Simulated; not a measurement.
# AlCN: a trial structure relaxed, part 2 of 4

Where does this trial cell of AlCN go when cell and atoms are let free?

DFT PBE, scalar-relativistic, plane waves, PAW. Earlier steps stand in the parts before.

**4. Coarse relaxation**

Contents of input.yaml:

```yaml
crystal:
  lattice:
    - [3.5327558, 0.0, 0.0]
    - [-1.7663779, 3.05945627, 0.0]
    - [0.0, 0.0, 4.0029127]
  atoms:
    - { symbol: Al, position: [0.0, 0.0, 0.0] }
    - { symbol: C, position: [0.66666667, 0.33333333, 0.5] }
    - { symbol: "N", position: [0.33333333, 0.66666667, 0.5] }
basis:
  ecutwfc: 420
kpoints:
  mp_grid: { grid: [6, 6, 4] }
hamiltonian:
  xc: pbe
scf:
  occupations: { method: gaussian, width: 0.1 }
  lower_state_search: "off"
output:
  forces: true
  stress: true
  eigenvalues: true
relax:
  adjacent_minimum: "off"
  f_tol: 0.04
  max_steps: 70
  cell: { stress_tol: 0.4 }
```

Started as:

```
> dft run input.yaml --threads 1 --pin off --max-ram 2560MiB --backend cpu --events-out ev --progress --plain --runs-dir out
```

Standard output:

```text
Warning: RAYON_NUM_THREADS=1 ignored (pool sized by the plan → 1); use --threads N
Engine: dft, aarch64-unknown-linux-gnu
Pseudopotentials: kind: paw
Pseudopotential: Al, paw, valence charge 3, recommended cutoff 420 eV (normal), Al.paw
Pseudopotential: C, paw, valence charge 4, recommended cutoff 420 eV (normal), C.paw
Pseudopotential: N, paw, valence charge 5, recommended cutoff 420 eV (normal), N.paw
Functional definition: PBE
  parameter kappa = 0.804
  parameter beta = 0.06672455060314922
  exchange = pbe_x(kappa = kappa, mu = beta*pi^2/3)
  correlation = pbe_c(beta = beta)
Crystal: 3 atoms, lattice volume = 43.265 Å³
Basis set: ecut = 420 eV, 823 PW (Γ), exchange–correlation on 48×48×54 points (8 copies of the dense FFT grid, shifted against one another)
Bands: 10, of which v1, the nominal top of the filled ones, is band 6 counted from 1 (5 counted from 0)
Symmetry: 12 space group operations
Space group: P-6m2 (ITA 187), of the structure as read, at distance tolerance 3.5e-5 Å
k-points: 21 of 144 (time reversal used)
Non-local potential: Al, projectors of the file, l = 0: 2, l = 1: 2, l = 2: 1
Non-local potential: C, projectors of the file, l = 0: 2, l = 1: 2, l = 2: 1
Non-local potential: N, projectors of the file, l = 0: 2, l = 1: 2, l = 2: 1
PAW form: soft (Blöchl's): semilocal exchange-correlation on the pseudo side does not see the compensation charge
PAW one-centre angular grid: Al, 110 points (default); XC on 64 Gauss nodes
PAW one-centre angular grid: C, 110 points (default); XC on 64 Gauss nodes
PAW one-centre angular grid: N, 110 points (default); XC on 64 Gauss nodes
Initial density: superposition of atomic densities (neutral atoms: chi_scale 0, normalization atom), corrected by the library's trained network
Initial wavefunctions: pseudopotential atomic-orbital guess
Functional: x = pbe(κ = 0.804, μ = 0.2195149727645171), c = pbe(β = 0.06672455060314922)
SCF iter   1: F=—  HF=-1165.008087 eV  |F-HF|=—  |Δ(HF+E_count)|=         —  Δρ=5.31e-3  dr2=2.65e-2  ethr=1.77e-3  ⟨swp⟩=5.1  Hψ=1226  notcnv=0
preconditioner: auto → none  [insulator: Δε(μ)=0.205 eV  Ē_g=8.613 eV  σ=0.100 eV  W_gap=0.73  n_scr=8 (ndim 8)  ℏωp=19.6 eV  f_vac=0.000  D(μ)=0.86/eV (n_scr^D=2)  ε∞_Penn≈6.2]
SCF iter   2: F=—  HF=-1165.001691 eV  |F-HF|=—  |Δ(HF+E_count)|=   6.40e-3  Δρ=1.64e-3  dr2=1.84e-3  ethr=2.21e-4  ⟨swp⟩=1.0  Hψ=378  notcnv=0
SCF iter   3: F=—  HF=-1165.001524 eV  |F-HF|=—  |Δ(HF+E_count)|=   1.67e-4  Δρ=4.14e-4  dr2=5.08e-5  ethr=1.53e-5  ⟨swp⟩=1.9  Hψ=275  notcnv=0
SCF iter   4: F=—  HF=-1165.001553 eV  |F-HF|=—  |Δ(HF+E_count)|=   2.91e-5  Δρ=5.73e-5  dr2=9.37e-7  ethr=4.24e-7  ⟨swp⟩=2.1  Hψ=335  notcnv=0
iter 5 did not close the SCF: its close was put off for the readings that it lacked (scf_convergence_deferred on its scf_iter line)
SCF iter   5: F=-1165.001554 eV  HF=-1165.001554 eV  |F-HF|=1.01e-8  |Δ(HF+E_count)|=   8.95e-7  Δρ=6.84e-6  dr2=2.56e-8  ethr=7.81e-9  ⟨swp⟩=2.4  Hψ=316  notcnv=0
SCF iter   6: F=-1165.001554 eV  HF=-1165.001554 eV  |F-HF|=4.32e-10  |Δ(HF+E_count)|=   3.10e-9  Δρ=1.11e-6  dr2=2.88e-10  ethr=2.13e-10  ⟨swp⟩=2.1  Hψ=662  notcnv=0
the search or the solves at the SCF's close seem to have found levels that the self-consistency loop had missed (the run counts 1). By its estimate they hold under 1e-12 electrons; where the run keeps them, the occupations were computed again with them
SCF 1 converged in 6 iterations: F = -1165.001554 eV  dr2 = 2.88e-10
relax step   1: F+E_penalty+E_count = -1165.00155425 eV  Δ(F+E_penalty+E_count) = +0.000e0 eV  max|allowed force component| = 1.784e-15 eV/Å  Δτ_max = 0.0000 Å  P = -21.794 GPa  Ω = 43.265 Å³  (6 SCF iters, dr2 threshold 1.00e-7 eV, accepted)
Crystal: 3 atoms, lattice volume = 37.574 Å³
Basis set: ecut = 420 eV, 745 PW (Γ), exchange–correlation on 48×48×54 points (8 copies of the dense FFT grid, shifted against one another)
Initial density: handed on by an earlier stage of this run
Initial wavefunctions: those handed on with the density
iter 1 solved again at ethr=3.70e-4 eV; its pass at ethr=3.10e-3 eV (dr2=4.45e-2 eV) is discarded
SCF iter   1: F=—  HF=-1165.730292 eV  |F-HF|=—  |Δ(HF+E_count)|=         —  Δρ=9.58e-3  dr2=4.42e-2  ethr=3.70e-4  ⟨swp⟩=1.0  Hψ=1699  notcnv=0
preconditioner: auto → none  [insulator: Δε(μ)=0.210 eV  Ē_g=9.441 eV  σ=0.100 eV  W_gap=0.72  n_scr=8 (ndim 8)  ℏωp=21.0 eV  f_vac=0.000  D(μ)=0.88/eV (n_scr^D=2)  ε∞_Penn≈5.9]
SCF iter   2: F=—  HF=-1165.719461 eV  |F-HF|=—  |Δ(HF+E_count)|=   1.08e-2  Δρ=2.94e-3  dr2=4.75e-3  ethr=3.68e-4  ⟨swp⟩=1.6  Hψ=252  notcnv=0
SCF iter   3: F=—  HF=-1165.718260 eV  |F-HF|=—  |Δ(HF+E_count)|=   1.20e-3  Δρ=3.76e-4  dr2=5.39e-5  ethr=3.96e-5  ⟨swp⟩=2.3  Hψ=285  notcnv=0
SCF iter   4: F=—  HF=-1165.718243 eV  |F-HF|=—  |Δ(HF+E_count)|=   1.75e-5  Δρ=5.19e-5  dr2=4.81e-7  ethr=4.49e-7  ⟨swp⟩=2.3  Hψ=317  notcnv=0
iter 5 did not close the SCF: its close was put off for the readings that it lacked (scf_convergence_deferred on its scf_iter line)
SCF iter   5: F=-1165.718243 eV  HF=-1165.718243 eV  |F-HF|=1.30e-8  |Δ(HF+E_count)|=   3.89e-7  Δρ=8.40e-6  dr2=1.03e-8  ethr=4.01e-9  ⟨swp⟩=2.3  Hψ=322  notcnv=0
SCF iter   6: F=-1165.718243 eV  HF=-1165.718243 eV  |F-HF|=5.91e-11  |Δ(HF+E_count)|=   1.49e-8  Δρ=7.51e-7  dr2=1.18e-10  ethr=8.59e-11  ⟨swp⟩=1.4  Hψ=635  notcnv=0
SCF 2 converged in 6 iterations: F = -1165.718243 eV  dr2 = 1.18e-10
relax step   2: F+E_penalty+E_count = -1165.71824342 eV  Δ(F+E_penalty+E_count) = -7.167e-1 eV  max|allowed force component| = 2.074e-15 eV/Å  Δτ_max = 0.0000 Å  P = -17.271 GPa  Ω = 37.574 Å³  energy of the carried Pulay correction = +1.012e-2 eV  (6 SCF iters, dr2 threshold 3.00e-7 eV, accepted)
Crystal: 3 atoms, lattice volume = 33.184 Å³
Basis set: ecut = 420 eV, 649 PW (Γ), exchange–correlation on 48×48×54 points (8 copies of the dense FFT grid, shifted against one another)
iter 1 solved again at ethr=6.90e-4 eV; its pass at ethr=3.10e-3 eV (dr2=8.28e-2 eV) is discarded
SCF iter   1: F=—  HF=-1166.136078 eV  |F-HF|=—  |Δ(HF+E_count)|=         —  Δρ=1.41e-2  dr2=8.28e-2  ethr=6.90e-4  ⟨swp⟩=1.0  Hψ=1707  notcnv=0
preconditioner: auto → none  [metal: Δε(μ)=0.029 eV  Ē_g=10.275 eV  σ=0.100 eV  W_gap=0.16  n_scr=8 (ndim 8)  ℏωp=22.3 eV  f_vac=0.000  D(μ)=2.08/eV (n_scr^D=20)]
SCF iter   2: F=—  HF=-1166.120316 eV  |F-HF|=—  |Δ(HF+E_count)|=   1.58e-2  Δρ=4.39e-3  dr2=1.09e-2  ethr=6.90e-4  ⟨swp⟩=1.0  Hψ=210  notcnv=0
SCF iter   3: F=—  HF=-1166.117994 eV  |F-HF|=—  |Δ(HF+E_count)|=   2.32e-3  Δρ=7.92e-4  dr2=2.57e-4  ethr=9.05e-5  ⟨swp⟩=1.8  Hψ=255  notcnv=0
SCF iter   4: F=—  HF=-1166.117952 eV  |F-HF|=—  |Δ(HF+E_count)|=   4.20e-5  Δρ=1.15e-4  dr2=2.00e-6  ethr=2.14e-6  ⟨swp⟩=2.1  Hψ=284  notcnv=0
iter 5 did not close the SCF: its close was put off for the readings that it lacked (scf_convergence_deferred on its scf_iter line)
SCF iter   5: F=-1166.117952 eV  HF=-1166.117952 eV  |F-HF|=6.60e-9  |Δ(HF+E_count)|=   4.11e-7  Δρ=7.46e-6  dr2=8.20e-9  ethr=1.67e-8  ⟨swp⟩=2.1  Hψ=320  notcnv=0
SCF iter   6: F=-1166.117952 eV  HF=-1166.117952 eV  |F-HF|=1.15e-10  |Δ(HF+E_count)|=   8.64e-9  Δρ=9.50e-7  dr2=1.89e-10  ethr=6.83e-11  ⟨swp⟩=1.3  Hψ=656  notcnv=0
SCF 3 converged in 6 iterations: F = -1166.117952 eV  dr2 = 1.89e-10
relax step   3: F+E_penalty+E_count = -1166.11795240 eV  Δ(F+E_penalty+E_count) = -3.997e-1 eV  max|allowed force component| = 8.897e-16 eV/Å  Δτ_max = 0.0000 Å  P = -9.707 GPa  Ω = 33.184 Å³  energy of the carried Pulay correction = +1.907e-2 eV  (6 SCF iters, dr2 threshold 3.00e-7 eV, accepted)
[... from here on, the SCF cycles and remarks between the steps are left out ...]
relax step   4: F+E_penalty+E_count = -1166.31997773 eV  Δ(F+E_penalty+E_count) = -2.020e-1 eV  max|allowed force component| = 1.190e-15 eV/Å  Δτ_max = 0.0000 Å  P = -4.749 GPa  Ω = 30.658 Å³  energy of the carried Pulay correction = +2.498e-2 eV  (6 SCF iters, dr2 threshold 3.00e-7 eV, accepted)
relax step   5: F+E_penalty+E_count = -1166.48326928 eV  Δ(F+E_penalty+E_count) = -1.633e-1 eV  max|allowed force component| = 9.946e-16 eV/Å  Δτ_max = 0.0000 Å  P = -1.907 GPa  Ω = 29.106 Å³  energy of the carried Pulay correction = +2.907e-2 eV  (6 SCF iters, dr2 threshold 3.00e-7 eV, accepted)
relax step   6: F+E_penalty+E_count = -1166.67984603 eV  Δ(F+E_penalty+E_count) = -1.966e-1 eV  max|allowed force component| = 7.432e-16 eV/Å  Δτ_max = 0.0000 Å  P = -2.092 GPa  Ω = 27.866 Å³  energy of the carried Pulay correction = +3.259e-2 eV  (6 SCF iters, dr2 threshold 3.00e-7 eV, accepted)
relax step   7: F+E_penalty+E_count = -1166.78312036 eV  Δ(F+E_penalty+E_count) = -1.033e-1 eV  max|allowed force component| = 7.062e-16 eV/Å  Δτ_max = 0.0000 Å  P = +2.729 GPa  Ω = 26.444 Å³  energy of the carried Pulay correction = +3.661e-2 eV  (6 SCF iters, dr2 threshold 3.00e-7 eV, accepted)
relax step   8: F+E_penalty+E_count = -1166.63438602 eV  Δ(F+E_penalty+E_count) = +1.487e-1 eV  max|allowed force component| = 1.943e-15 eV/Å  Δτ_max = 0.0000 Å  P = -0.764 GPa  Ω = 26.439 Å³  energy of the carried Pulay correction = +3.739e-2 eV  (6 SCF iters, dr2 threshold 3.00e-7 eV, rejected (line search))
relax step   9: F+E_penalty+E_count = -1166.79851565 eV  Δ(F+E_penalty+E_count) = -1.540e-2 eV  max|allowed force component| = 9.992e-16 eV/Å  Δτ_max = 0.0000 Å  P = -1.718 GPa  Ω = 27.030 Å³  energy of the carried Pulay correction = +3.530e-2 eV  (6 SCF iters, accepted)
relax step  10: F+E_penalty+E_count = -1166.80543501 eV  Δ(F+E_penalty+E_count) = -6.919e-3 eV  max|allowed force component| = 6.816e-16 eV/Å  Δτ_max = 0.0000 Å  P = -0.462 GPa  Ω = 26.705 Å³  energy of the carried Pulay correction = +3.622e-2 eV  (6 SCF iters, dr2 threshold 3.00e-7 eV, accepted)
relax step  11: F+E_penalty+E_count = -1166.80571831 eV  Δ(F+E_penalty+E_count) = -2.833e-4 eV  max|allowed force component| = 1.943e-16 eV/Å  Δτ_max = 0.0000 Å  P = +0.010 GPa  Ω = 26.645 Å³  energy of the carried Pulay correction = +3.635e-2 eV  (6 SCF iters, dr2 threshold 3.00e-7 eV, accepted)
relax step  12: F+E_penalty+E_count = -1166.79910232 eV  Δ(F+E_penalty+E_count) = +6.616e-3 eV  max|allowed force component| = 1.974e-16 eV/Å  Δτ_max = 0.0000 Å  P = -0.400 GPa  Ω = 26.645 Å³  stress off target by 7.04e-1 GPa  SCF on the basis re-selected at this cell (its energy is not comparable with the rows above)  (6 SCF iters)
relax step  13: F+E_penalty+E_count = -1166.79943150 eV  Δ(F+E_penalty+E_count) = -3.292e-4 eV  max|allowed force component| = 1.002e-15 eV/Å  Δτ_max = 0.0000 Å  P = -0.025 GPa  Ω = 26.577 Å³  energy of the carried Pulay correction = +2.123e-4 eV  (6 SCF iters, dr2 threshold 3.00e-7 eV, accepted)
iter 1 solved again at ethr=3.47e-8 eV; its pass at ethr=3.10e-3 eV (dr2=4.17e-6 eV) is discarded
SCF iter   1: F=—  HF=-1166.799172 eV  |F-HF|=—  |Δ(HF+E_count)|=         —  Δρ=1.88e-5  dr2=1.14e-8  ethr=3.47e-8  ⟨swp⟩=3.1  Hψ=1833  notcnv=0
SCF iter   2: F=—  HF=-1166.799209 eV  |F-HF|=—  |Δ(HF+E_count)|=   3.72e-5  Δρ=9.49e-6  dr2=2.83e-9  ethr=9.51e-11  ⟨swp⟩=2.0  Hψ=338  notcnv=0
iter 3 did not close the SCF: its close was put off for the readings that it lacked (scf_convergence_deferred on its scf_iter line)
SCF iter   3: F=-1166.799209 eV  HF=-1166.799209 eV  |F-HF|=3.30e-11  |Δ(HF+E_count)|=   1.70e-8  Δρ=1.51e-6  dr2=4.40e-10  ethr=2.36e-11  ⟨swp⟩=2.0  Hψ=338  notcnv=0
iter 4 did not close the SCF: its close was put off for the readings that it lacked (scf_convergence_deferred on its scf_iter line)
SCF iter   4: F=-1166.799209 eV  HF=-1166.799209 eV  |F-HF|=3.73e-11  |Δ(HF+E_count)|=  8.98e-11  Δρ=4.75e-7  dr2=2.07e-11  ethr=3.67e-12  ⟨swp⟩=2.2  Hψ=308  notcnv=0
iter 5 did not close the SCF: its close was put off for the readings that it lacked (scf_convergence_deferred on its scf_iter line)
SCF iter   5: F=-1166.799209 eV  HF=-1166.799209 eV  |F-HF|=9.09e-13  |Δ(HF+E_count)|=  4.25e-11  Δρ=7.20e-8  dr2=5.78e-13  ethr=1.00e-12  ⟨swp⟩=1.0  Hψ=210  notcnv=0
SCF iter   6: F=-1166.799209 eV  HF=-1166.799209 eV  |F-HF|=2.27e-13  |Δ(HF+E_count)|=  4.55e-13  Δρ=4.24e-9  dr2=1.76e-15  ethr=1.00e-12  ⟨swp⟩=1.0  Hψ=504  notcnv=0
SCF 14 converged in 6 iterations: F = -1166.799209 eV  dr2 = 1.76e-15
relax step  14: F+E_penalty+E_count = -1166.79920896 eV  Δ(F+E_penalty+E_count) = +2.225e-4 eV  max|allowed force component| = 9.992e-16 eV/Å  Δτ_max = 0.0000 Å  P = -0.034 GPa  Ω = 26.577 Å³  stress off target by 7.71e-2 GPa  SCF on the basis re-selected at this cell (its energy is not comparable with the rows above)  (6 SCF iters)
basis re-selected at this cell: Δ(F+E_penalty+E_count) = +2.225e-4 eV, ΔP = -0.009 GPa vs the last step (what re-selecting the basis moved, of the pressure what is left beyond the Pulay correction that the steps carried, after the strain that the cell walked since its last selection, with what the two solves' SCF thresholds leave and, on support functions, any second-order correction that the steps lacked; it is no measure of the basis error at this ecutwfc). This SCF's stress stands 7.71e-2 GPa from its target on what of the cell is left free (relax.cell.stress_tol is 4.00e-1 GPa) and its largest allowed force component is 9.99e-16 eV/Å (relax.f_tol is 4.00e-2 eV/Å): within both
SCF converged after 6 iterations
Free energy (F): -1166.799209 eV
Harris-Foulkes:  -1166.799209 eV  (|F-HF|=2.27e-13)
Internal energy: -1166.791780 eV  (E = F + TS)
E sigma→0 (E₀):  -1166.795495 eV
Entropy (-TS):   -0.007429 eV (-2.476 meV/atom)
Fermi energy:    11.374079 eV
--- Per-component energies (eV) ---
  E_band       = 41.557209
  E_kinetic    = 233.476920
  E_local      = -244.756704  (includes V_loc(G=0)·N_el)
  E_nonlocal   = 83.896589
  E_hartree    = 79.422509
  E_xc         = -147.346375
  E_vxc        = -164.340359  (∫ρ·V_xc dr)
  E_paw        = -690.483963  (= ΣΔE_a)
  E_vpaw       = -25.564338  (= ΣTr[D̂ρ^β])
  E_aug_tail   = 0.000082  (compensation charges beyond the density's cutoff)
  E_ewald      = -481.000839
  E_smearing   = -0.007429  (= −TS)
  E_closure    = 0.000000  (closes the sum)
  Σ components = -1166.799209   (vs F -1166.799209, Δ=0.00e0)
--- Forces (eV/Å), atoms counted from 1 ---
  atom   1  Al     0.00000000     0.00000000     0.00000000
  atom   2  C      0.00000000    -0.00000000     0.00000000
  atom   3  N     -0.00000000     0.00000000     0.00000000
  max |Σ_I F_I| component: 5.55e-16 eV/Å
--- Stress (GPa, compression-positive) ---
       -0.077052       0.000000       0.000000
        0.000000      -0.077052       0.000000
        0.000000       0.000000       0.051739
  P = ⅓ Tr σ = -0.0341 GPa (-0.341 kbar)
--- Band table (eV; the first three rows and the last of 21) ---
  k-point 0: bands = ["-7.9362", "4.0219", "5.4700", "5.4700", "7.5751", "10.0803", "10.0803", "12.6588", "13.9175", "16.1623"]
  k-point 1: bands = ["-7.2394", "3.2832", "5.2025", "5.8834", "5.8834", "10.6910", "10.6910", "12.2932", "14.2635", "19.2942"]
  k-point 2: bands = ["-6.2761", "0.9283", "5.5722", "6.3571", "6.3571", "10.8355", "11.5089", "11.5089", "15.7594", "19.1197"]
  k-point 20: bands = ["-4.1789", "-0.3949", "2.3214", "4.7642", "5.4708", "10.4018", "11.9741", "12.4411", "15.3491", "18.0247"]
--- Relaxed structure (12 steps of the walk, 11 accepted, 2 SCFs on fresh bases) ---
  F+E_penalty+E_count = -1166.79920896 eV   max|allowed force component| = 9.992e-16 eV/Å   (the final SCF, on the basis selected at the relaxed cell)
  cell:  # Å, volume = 26.5768 Å³
    - [3.3275706991256273, 0.0, 0.0]
    - [-1.6637853495628137, 2.8817607583315383, 0.0]
    - [0.0, 0.0, 2.771511845298497]
  atoms:
    - { symbol: Al, position: [-5.877168742984978e-35, -2.6858697668243028e-33, 0.0] }
    - { symbol: C, position: [0.6666666666666667, 0.33333333333333337, 0.5] }
    - { symbol: N, position: [0.33333333333333337, 0.6666666666666667, 0.5] }
```

It took 17 s on 1 thread of Arm Neoverse V1, shared host; peak memory 0.28 GiB.

Relaxation path:

| step | E - E(step 1) (eV/cell) | largest force component (eV/Å) | pressure (GPa) | volume (Å³) |
| --- | --- | --- | --- | --- |
| 1 | 0.0000 | 0.0000 | -21.79 | 43.26 |
| 2 | -0.7167 | 0.0000 | -17.27 | 37.57 |
| 3 | -1.1164 | 0.0000 | -9.71 | 33.18 |
| 4 | -1.3184 | 0.0000 | -4.75 | 30.66 |
| 5 | -1.4817 | 0.0000 | -1.91 | 29.11 |
| 6 | -1.6783 | 0.0000 | -2.09 | 27.87 |
| 7 | -1.7816 | 0.0000 | 2.73 | 26.44 |
| 8 | -1.6328 | 0.0000 | -0.76 | 26.44 |
| 9 | -1.7970 | 0.0000 | -1.72 | 27.03 |
| 10 | -1.8039 | 0.0000 | -0.46 | 26.70 |
| 11 | -1.8042 | 0.0000 | 0.01 | 26.64 |
| 12 | -1.7975 | 0.0000 | -0.40 | 26.64 |
| 13 | -1.7979 | 0.0000 | -0.03 | 26.58 |
| 14 | -1.7977 | 0.0000 | -0.03 | 26.58 |

Step 1 is the start. Steps 12, 14 each repeat the geometry before them on a plane-wave basis chosen anew, so the energy can jump there without any move. Step 8 was tried and not accepted.

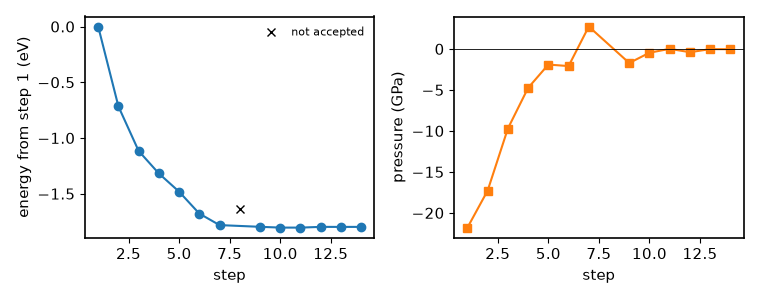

Energy and pressure along the relaxation.

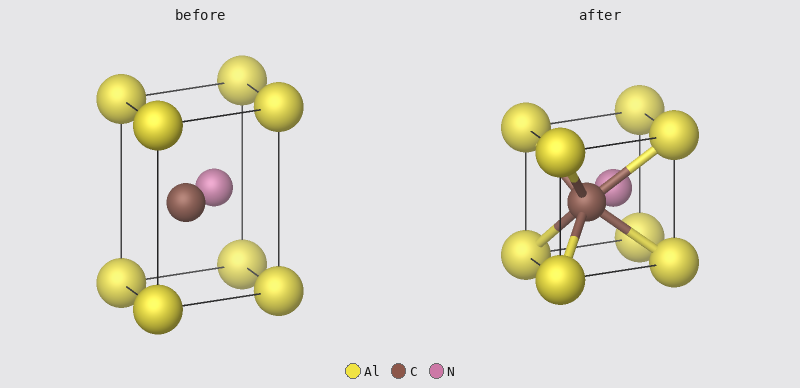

Before and after, at one scale.

|  | before | after | change |
| --- | --- | --- | --- |
| a (Å) | 3.533 | 3.328 | -5.8 % |
| b (Å) | 3.533 | 3.328 | -5.8 % |
| c (Å) | 4.003 | 2.772 | -30.8 % |
| volume (Å³/atom) | 14.42 | 8.86 | -38.6 % |
| shortest distance (Å) | 2.040 | 1.921 | -5.8 % |
| space group (0.01 Å) | P-6m2 | P-6m2 | same |

The run keeps the 12 symmetry operations of the start, so it could not have lowered the symmetry.

[end of part 2 of 4]
